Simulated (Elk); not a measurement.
# Ge: responses from an all-electron ground state

Aim: an all-electron ground state, then a pass on a fine mesh and the responses that follow from it, each started from the saved state. Runs: reference run (Elk).

Computed with Elk 11.2.3 (patched build) (DFT LDA, all-electron APW+lo, scalar-relativistic unless said, unless a step's input says otherwise).

3 further runs of the same task are left out: 3 set aside as unsound or not needed.

## 1. The starting structure

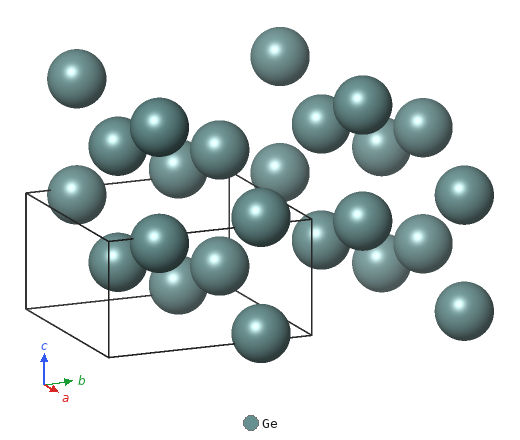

Start, viewed slightly off an axis; germanium teal. 1×2×2 cells are drawn. The cell drawn here is the conventional one.

Coordinates:

```cif
data_structure
_symmetry_space_group_name_H-M 'P 1'
_symmetry_Int_Tables_number 1
_cell_length_a 3.9143
_cell_length_b 3.9143
_cell_length_c 3.9143
_cell_angle_alpha 100.767
_cell_angle_beta 94.744
_cell_angle_gamma 136.925
_cell_volume 38.03
loop_
_atom_site_label
_atom_site_type_symbol
_atom_site_fract_x
_atom_site_fract_y
_atom_site_fract_z
_atom_site_occupancy
Ge1 Ge 0.18594 0.93594 0.25000 1
Ge2 Ge 0.81406 0.06406 0.75000 1
```

Cartesian axes are those of the input's lattice vectors. The structure goes back to a database entry.

## 2. Reference run, ground state, Elk

The input, elk.in:

```
tasks
  0

xctype
  3

rgkmax
  7.5

gmaxvr
  14.0

lmaxapw
  9

lmaxo
  7

lmaxi
  2

nrmtscf
  1.5

lradstp
  4

nempty
  5

epspot
  1e-06

epsengy
  0.0001

maxscl
  150

swidth
  0.002

sppath
  './'

avec
  -4.71656365500 5.00940506390 2.71543628560
  4.71656365500 -5.00940506390 2.71543628560
  4.71656365500 5.00940506390 -2.71543628560

atoms
  1
  'Ge.in'
  2
  0.185943000000 0.935943000000 0.250000000000   0.000 0.000 0.000
  0.814057000000 0.064057000000 0.750000000000   0.000 0.000 0.000

ngridk
  12 12 12
```

The species files are Elk's own, with muffin-tin radii of Ge 2.33 bohr.

Command:

```console
> OMP_NUM_THREADS=1 elk
```

The terminal shows:

```text
┌─────────────────────────────────┐
│ Elk code version 11.2.3 started │
└─────────────────────────────────┘

┌──────────────────┐
│ Current task : 0 │
└──────────────────┘

Info(findsymcrys): atomic basis shift (lattice) :
   0.000000000      0.5000000000       0.000000000
See GEOMETRY.OUT for new atomic positions

Warning(gndstate): core states of species 1 leak from the muffin-tin :   0.5084977179E-03

┌──────────────────┐
│ Elk code stopped │
└──────────────────┘
```

INFO.OUT:

```text
┌─────────────────────────┐
│ Elk code version 11.2.3 │
└─────────────────────────┘

All units are atomic (Hartree, Bohr, etc.)

┌─────────────────────────────────────────────────┐
│ Ground-state run starting from atomic densities │
└─────────────────────────────────────────────────┘

Lattice vectors :
  -4.716563655       5.009405064       2.715436286
   4.716563655      -5.009405064       2.715436286
   4.716563655       5.009405064      -2.715436286

Reciprocal lattice vectors :
 -0.1159967582E-16  0.6271388745       1.156938452
  0.6660765938      0.1813635920E-16   1.156938452
  0.6660765938      0.6271388745      0.3224165741E-16

Unit cell volume      :    256.6323843
Brillouin zone volume :   0.9665585039

Muffin-tin inner radius fraction :   0.1000000000E-01

Nuclei treated as point charges

Species : 1 (Ge)
 parameters loaded from : Ge.in
 name : germanium
 nuclear charge    :   -32.00000000
 electronic charge :    32.00000000
 atomic mass :    132414.6196
 muffin-tin radius :    2.330000000
 number of radial points in muffin-tin :    749
 inner part over the whole radius :   0.9551148499E-02
 number on inner part of muffin-tin    :    533
 approximate nuclear radius :   0.7637961215E-04
 number of mesh points to nuclear radius :    269
 atomic positions (lattice), magnetic fields (Cartesian) :
  1 :   0.18594300  0.43594300  0.25000000    0.00000000  0.00000000  0.00000000
  2 :  -0.18594300 -0.43594300 -0.25000000    0.00000000  0.00000000  0.00000000

Total number of atoms per unit cell :    2
Total muffin-tin volume :    105.9708378
 ratio of muffin-tin to unit cell volume :   0.4129285481

Spin treatment :
 spin-unpolarised

Number of Bravais lattice symmetries :    8
Number of crystal symmetries         :    8
Crystal has inversion symmetry
Real symmetric eigensolver will be used

k-point grid :     12    12    12
k-point offset :    0.000000000       0.000000000       0.000000000
k-point set is reduced with full crystal symmetry group
Total number of k-points :      280

Muffin-tin radius times maximum |G+k| :    7.500000000
 using average radius
Maximum |G+k| for APW functions       :    3.218884120
Maximum (1/2)|G+k|²                   :    5.180607490
Maximum |G| for potential and density :    14.00000000
Constant for pseudocharge density :    8
 order of it for each species :   15
 order of it for pair densities of each species (exact exchange by exxq0 0: 16) :   11
Radial integration step length :    4

G-vector grid sizes :     35    35    35
Number of G-vectors :    11887

Maximum angular momentum used for
 APW functions            :    9
 outer part of muffin-tin :    7
 inner part of muffin-tin :    2

Total nuclear charge    :   -64.00000000
Total core charge       :    36.00000000
Total valence charge    :    28.00000000
Total excess charge     :    0.000000000
Total electronic charge :    64.00000000

Effective Wigner radius, rₛ :   0.9855552110

Number of empty states         :     10
Total number of valence states :     25
Total number of core states    :     36

Third-order local-orbitals added for an l without core states : T
Total number of local-orbitals :     40

Exchange-correlation functional :      3     0     0
 Perdew-Wang/Ceperley-Alder, Phys. Rev. B 45, 13244 (1992)
 gradient requirement :    0
 local density approximation (LDA)

Smearing type :    3
 Fermi-Dirac
Smearing width :   0.2000000000E-02
Effective electronic temperature (K) :    631.5500496

Mixing type :    3
 Broyden mixing, J. Phys. A: Math. Gen. 17, L317 (1984)

Kohn-Sham potential initialised from atomic data

┌──────────────────────────────┐
│ Self-consistent loop started │
└──────────────────────────────┘

┌─────────────────┐
│ Loop number : 1 │
└─────────────────┘

Energies :
 Fermi                       :     0.15105419519339
 sum of occupied eigenvalues :     -2415.0798447969
 electron kinetic            :      4277.5344181897
 core electron kinetic       :      3963.7792808271
 Coulomb                     :     -8316.7497648357
 Coulomb potential           :     -6486.1813041866
 nuclear-nuclear             :     -580.46707008120
 electron-nuclear            :     -8999.0387552349
 Hartree                     :      1262.7560604805
 Madelung                    :     -5073.6591127424
 xc potential                :     -206.43295880000
 exchange                    :     -147.74292017503
 correlation                 :     -5.7466333151438
 electron entropic           :    -0.28075719726381E-03
 total energy                :     -4192.7051808934

Density of states at Fermi energy :    21.46688170
 (states/Hartree/unit cell)

Estimated indirect band gap :   0.7030715584E-03
 from k-point 27 to k-point 114
Estimated direct band gap   :   0.1568523255E-01
 at k-point 161

Charges :
 core                        :    36.00000000
 valence                     :    28.00000000
 interstitial                :    3.421106858
 muffin-tins (core leakage)
  species : 1 (Ge)
   atom 1                    :    30.28944657     (  0.5267709755E-03)
   atom 2                    :    30.28944657     (  0.5267709755E-03)
 total in muffin-tins        :    60.57889314
 total calculated charge     :    63.99877249
 total charge                :    64.00000000
 error                       :   0.1227507869E-02

[... loops left out ...]

┌──────────────────┐
│ Loop number : 15 │
└──────────────────┘

Energies :
 Fermi                       :     0.24857202470912
 sum of occupied eigenvalues :     -2410.0167998497
 electron kinetic            :      4279.2252064298
 core electron kinetic       :      3964.0822622400
 Coulomb                     :     -8318.0038966086
 Coulomb potential           :     -6485.8275191050
 nuclear-nuclear             :     -580.46707008120
 electron-nuclear            :     -9001.9086055743
 Hartree                     :      1264.3717790469
 Madelung                    :     -5075.0901370561
 xc potential                :     -203.41448717446
 exchange                    :     -147.82918884717
 correlation                 :     -5.7486995192034
 electron entropic           :    -0.28446787286114E-03
 total energy                :     -4192.3568630130

Density of states at Fermi energy :    21.73192095
 (states/Hartree/unit cell)

Estimated indirect band gap :   0.8076536017E-03
 from k-point 67 to k-point 114
Estimated direct band gap   :   0.1508318088E-01
 at k-point 161

Charges :
 core                        :    36.00000000
 valence                     :    28.00000000
 interstitial                :    3.397818260
 muffin-tins (core leakage)
  species : 1 (Ge)
   atom 1                    :    30.30109087     (  0.5084977179E-03)
   atom 2                    :    30.30109087     (  0.5084977179E-03)
 total in muffin-tins        :    60.60218174
 total calculated charge     :    63.99880440
 total charge                :    64.00000000
 error                       :   0.1195603707E-02

┌──────────────────────────────┐
│ Self-consistent loop stopped │
└──────────────────────────────┘

Warning : core states of species 1 leak from the muffin-tin :   0.5084977179E-03

Wrote STATE.OUT
```

Run time: 54 s. Hardware: 1 thread of Arm Neoverse V2, shared host; peak memory 0.08 GiB.

No gap on this mesh.

## 3. Reference run, fine mesh, Elk

Changes to elk.in since step 2:

```diff
@@ -1,3 +1,4 @@
 tasks
-  0
+  1
+  120
 
@@ -28,3 +29,3 @@
 nempty
-  5
+  14
 
@@ -37,3 +38,3 @@
 maxscl
-  150
+  1
 
@@ -41,2 +42,8 @@
   0.002
+
+lorbcnd
+  .true.
+
+nxlo
+  3
 
@@ -58,2 +65,2 @@
 ngridk
-  12 12 12
+  20 20 20
```

Command:

```console
> OMP_NUM_THREADS=1 elk
```

The terminal shows:

```text
┌─────────────────────────────────┐
│ Elk code version 11.2.3 started │
└─────────────────────────────────┘

┌──────────────────┐
│ Current task : 1 │
└──────────────────┘

Info(findsymcrys): atomic basis shift (lattice) :
   0.000000000      0.5000000000       0.000000000
See GEOMETRY.OUT for new atomic positions

Warning(gndstate): core states of species 1 leak from the muffin-tin :   0.5084977168E-03

┌────────────────────┐
│ Current task : 120 │
└────────────────────┘

Info(writepmat):
 momentum matrix elements written to file PMAT.OUT

┌──────────────────┐
│ Elk code stopped │
└──────────────────┘
```

INFO.OUT:

```text
┌─────────────────────────┐
│ Elk code version 11.2.3 │
└─────────────────────────┘

All units are atomic (Hartree, Bohr, etc.)

┌──────────────────────────────────────────┐
│ Ground-state run resuming from STATE.OUT │
└──────────────────────────────────────────┘

Lattice vectors :
  -4.716563655       5.009405064       2.715436286
   4.716563655      -5.009405064       2.715436286
   4.716563655       5.009405064      -2.715436286

Reciprocal lattice vectors :
 -0.1159967582E-16  0.6271388745       1.156938452
  0.6660765938      0.1813635920E-16   1.156938452
  0.6660765938      0.6271388745      0.3224165741E-16

Unit cell volume      :    256.6323843
Brillouin zone volume :   0.9665585039

Muffin-tin inner radius fraction :   0.1000000000E-01

Nuclei treated as point charges

Species : 1 (Ge)
 parameters loaded from : Ge.in
 name : germanium
 nuclear charge    :   -32.00000000
 electronic charge :    32.00000000
 atomic mass :    132414.6196
 muffin-tin radius :    2.330000000
 number of radial points in muffin-tin :    749
 inner part over the whole radius :   0.9551148499E-02
 number on inner part of muffin-tin    :    533
 approximate nuclear radius :   0.7637961215E-04
 number of mesh points to nuclear radius :    269
 atomic positions (lattice), magnetic fields (Cartesian) :
  1 :   0.18594300  0.43594300  0.25000000    0.00000000  0.00000000  0.00000000
  2 :  -0.18594300 -0.43594300 -0.25000000    0.00000000  0.00000000  0.00000000

Total number of atoms per unit cell :    2
Total muffin-tin volume :    105.9708378
 ratio of muffin-tin to unit cell volume :   0.4129285481

Spin treatment :
 spin-unpolarised

Number of Bravais lattice symmetries :    8
Number of crystal symmetries         :    8
Crystal has inversion symmetry
Real symmetric eigensolver will be used

k-point grid :     20    20    20
k-point offset :    0.000000000       0.000000000       0.000000000
k-point set is reduced with full crystal symmetry group
Total number of k-points :     1166

Muffin-tin radius times maximum |G+k| :    7.500000000
 using average radius
Maximum |G+k| for APW functions       :    3.218884120
Maximum (1/2)|G+k|²                   :    5.180607490
Maximum |G| for potential and density :    14.00000000
Constant for pseudocharge density :    8
 order of it for each species :   15
 order of it for pair densities of each species (exact exchange by exxq0 0: 16) :   11
Radial integration step length :    4

G-vector grid sizes :     35    35    35
Number of G-vectors :    11887

Maximum angular momentum used for
 APW functions            :    9
 outer part of muffin-tin :    7
 inner part of muffin-tin :    2

Total nuclear charge    :   -64.00000000
Total core charge       :    36.00000000
Total valence charge    :    28.00000000
Total excess charge     :    0.000000000
Total electronic charge :    64.00000000

Effective Wigner radius, rₛ :   0.9855552110

Number of empty states         :     28
Total number of valence states :     43
Total number of core states    :     36

Conduction state local-orbitals added automatically
Third-order local-orbitals added for an l without core states : F
Total number of local-orbitals :    212

Exchange-correlation functional :      3     0     0
 Perdew-Wang/Ceperley-Alder, Phys. Rev. B 45, 13244 (1992)
 gradient requirement :    0
 local density approximation (LDA)

Smearing type :    3
 Fermi-Dirac
Smearing width :   0.2000000000E-02
Effective electronic temperature (K) :    631.5500496

Mixing type :    3
 Broyden mixing, J. Phys. A: Math. Gen. 17, L317 (1984)

Potential read in from STATE.OUT

┌──────────────────────────────┐
│ Self-consistent loop started │
└──────────────────────────────┘

┌─────────────────┐
│ Loop number : 1 │
└─────────────────┘

Reached self-consistent loops maximum

Energies :
 Fermi                       :     0.24800736852102
 sum of occupied eigenvalues :     -2410.0167413938
 electron kinetic            :      4279.2395056020
 core electron kinetic       :      3964.0821606313
 Coulomb                     :     -8318.0174721141
 Coulomb potential           :     -6485.8253611073
 nuclear-nuclear             :     -580.46707008120
 electron-nuclear            :     -9001.9366786872
 Hartree                     :      1264.3862766542
 Madelung                    :     -5075.1047915605
 xc potential                :     -203.43088588850
 exchange                    :     -147.82999698508
 correlation                 :     -5.7487153640383
 electron entropic           :    -0.31162407969817E-03
 total energy                :     -4192.3569904854

Density of states at Fermi energy :    24.08590339
 (states/Hartree/unit cell)

Estimated indirect band gap :   0.6800259185E-04
 from k-point 233 to k-point 83
Estimated direct band gap   :   0.2454069264E-02
 at k-point 888

Charges :
 core                        :    36.00000000
 valence                     :    28.00000000
 interstitial                :    3.398231478
 muffin-tins (core leakage)
  species : 1 (Ge)
   atom 1                    :    30.30088426     (  0.5084977168E-03)
   atom 2                    :    30.30088426     (  0.5084977168E-03)
 total in muffin-tins        :    60.60176852
 total calculated charge     :    63.99880037
 total charge                :    64.00000000
 error                       :   0.1199630135E-02

┌──────────────────────────────┐
│ Self-consistent loop stopped │
└──────────────────────────────┘

Warning : core states of species 1 leak from the muffin-tin :   0.5084977168E-03
```

It took 84 s on 1 thread of Arm Neoverse V2, shared host; peak memory 0.48 GiB.

No gap on this mesh.

## 4. Reference run, optics, Elk

Changes to elk.in since step 3:

```diff
@@ -1,4 +1,3 @@
 tasks
-  1
-  120
+  121
 
@@ -38,6 +37,6 @@
 maxscl
-  1
+  150
 
 swidth
-  0.002
+  0.007
 
@@ -48,2 +47,5 @@
   3
+
+intraband
+  .true.
 
@@ -66 +68,10 @@
   20 20 20
+
+wplot
+  125 100 0
+  0.007350 0.926083
+
+optcomp
+  1 1
+  2 2
+  3 3
```

Command:

```console
> OMP_NUM_THREADS=1 elk
```

Standard output:

```text
┌─────────────────────────────────┐
│ Elk code version 11.2.3 started │
└─────────────────────────────────┘

┌────────────────────┐
│ Current task : 121 │
└────────────────────┘

Info(findsymcrys): atomic basis shift (lattice) :
   0.000000000      0.5000000000       0.000000000
See GEOMETRY.OUT for new atomic positions

Info(dielectric):
 dielectric tensor written to EPSILON_ij.OUT
 optical conductivity written to SIGMA_ij.OUT
 plasma frequency written to PLASMA_ij.OUT
 for components
  i = 1, j = 1
  i = 2, j = 2
  i = 3, j = 3

┌──────────────────┐
│ Elk code stopped │
└──────────────────┘
```

Wall time 39 s (1 thread of Arm Neoverse V2, shared host); peak memory 0.05 GiB.

Dielectric function (independent particles; smoothed further over energy, so single values depart from the program's file; independent particles, no excitons); n, R and the loss function are for light polarised along x:

```csv
E (eV),Re εxx,Im εxx,Re εyy,Im εyy,Re εzz,Im εzz,n,R,loss
1.0,-96.20,80.46,-87.17,62.12,-72.47,67.00,3.82,0.886,0.005
2.0,-39.84,28.09,-43.02,29.72,-28.92,36.02,2.11,0.844,0.012
3.0,-21.04,12.63,-21.66,7.61,-23.18,15.27,1.32,0.812,0.021
4.0,-12.95,5.72,-9.96,3.25,-12.85,6.27,0.78,0.814,0.029
5.0,-7.57,4.50,-4.59,5.30,-8.30,5.31,0.79,0.724,0.058
6.0,-6.50,3.27,-5.76,4.51,-6.80,3.00,0.62,0.738,0.062
7.0,-4.80,1.83,-4.71,2.43,-4.83,1.71,0.41,0.764,0.069
8.0,-3.49,1.18,-3.42,1.46,-3.43,1.08,0.31,0.764,0.087
9.0,-2.56,0.82,-2.44,1.05,-2.45,0.79,0.25,0.758,0.114
10.0,-1.88,0.61,-1.86,0.86,-1.80,0.62,0.22,0.742,0.157
11.0,-1.38,0.48,-1.43,0.63,-1.32,0.50,0.20,0.718,0.226
12.0,-1.01,0.39,-1.05,0.47,-0.96,0.43,0.19,0.689,0.335
13.0,-0.73,0.30,-0.76,0.35,-0.70,0.35,0.17,0.675,0.486
14.0,-0.48,0.23,-0.51,0.26,-0.48,0.29,0.16,0.651,0.808
15.0,-0.28,0.18,-0.30,0.21,-0.30,0.22,0.17,0.604,1.605
16.0,-0.11,0.15,-0.13,0.16,-0.13,0.17,0.19,0.511,4.323
17.0,0.02,0.13,0.01,0.13,0.01,0.13,0.28,0.342,7.614
18.0,0.14,0.11,0.13,0.11,0.14,0.11,0.40,0.190,3.321
19.0,0.24,0.09,0.24,0.09,0.24,0.09,0.50,0.114,1.310
20.0,0.33,0.08,0.32,0.08,0.33,0.08,0.58,0.072,0.652
21.0,0.41,0.07,0.41,0.06,0.41,0.07,0.64,0.048,0.387
22.0,0.49,0.06,0.47,0.06,0.49,0.06,0.70,0.032,0.251
23.0,0.55,0.06,0.55,0.04,0.56,0.06,0.75,0.022,0.187
24.0,0.64,0.06,0.65,0.05,0.64,0.07,0.80,0.013,0.151
25.0,0.69,0.13,0.70,0.12,0.70,0.14,0.84,0.010,0.260
```

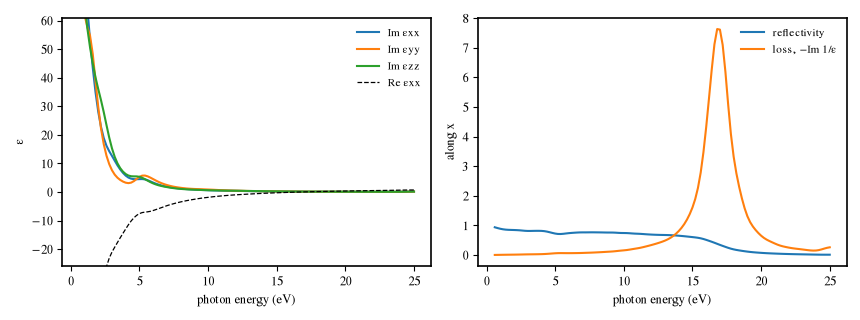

Dielectric function, reflectivity and loss function (independent particles).

## 5. Reference run, nesting, Elk

Changes to elk.in since step 4:

```diff
@@ -1,3 +1,4 @@
 tasks
-  121
+  105
+  10
 
@@ -48,5 +49,2 @@
 
-intraband
-  .true.
-
 sppath
@@ -70,8 +68,3 @@
 wplot
-  125 100 0
-  0.007350 0.926083
-
-optcomp
-  1 1
-  2 2
-  3 3
+  120 100 1
+  -0.3 0.3
```

Command:

```console
> OMP_NUM_THREADS=1 elk
```

The terminal shows:

```text
┌─────────────────────────────────┐
│ Elk code version 11.2.3 started │
└─────────────────────────────────┘

┌────────────────────┐
│ Current task : 105 │
└────────────────────┘

Info(findsymcrys): atomic basis shift (lattice) :
   0.000000000      0.5000000000       0.000000000
See GEOMETRY.OUT for new atomic positions

Info(nesting):
 Nesting function N(q) written to NEST3D.OUT for plotting

 Total integrated nesting per unit volume written to NESTING.OUT

┌───────────────────┐
│ Current task : 10 │
└───────────────────┘

Info(writedos):
 Total density of states written to TDOS.OUT

 Partial density of states written to PDOS_Sss_Aaaaa.OUT
 for all species and atoms

 Spin-quantisation axis :    0.000000000       0.000000000       1.000000000

 Eigenvalues of a random matrix symmetrised with the site
 symmetries in the Yₗₘ basis written to ELMIREP.OUT for all
 species and atoms. Degenerate eigenvalues correspond to
 irreducible representations of each site symmetry group

 Interstitial density of states written to IDOS.OUT

 Fermi energy is at zero in plots

 DOS units are states/Hartree/unit cell

┌──────────────────┐
│ Elk code stopped │
└──────────────────┘
```

Wall time 42 s (1 thread of Arm Neoverse V2, shared host); peak memory 0.2 GiB.

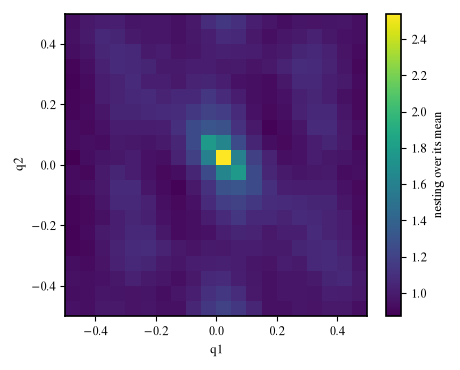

Nesting function in the plane q3 = 0, over its mean, cut off at 3.

[end of part 1 of 2]
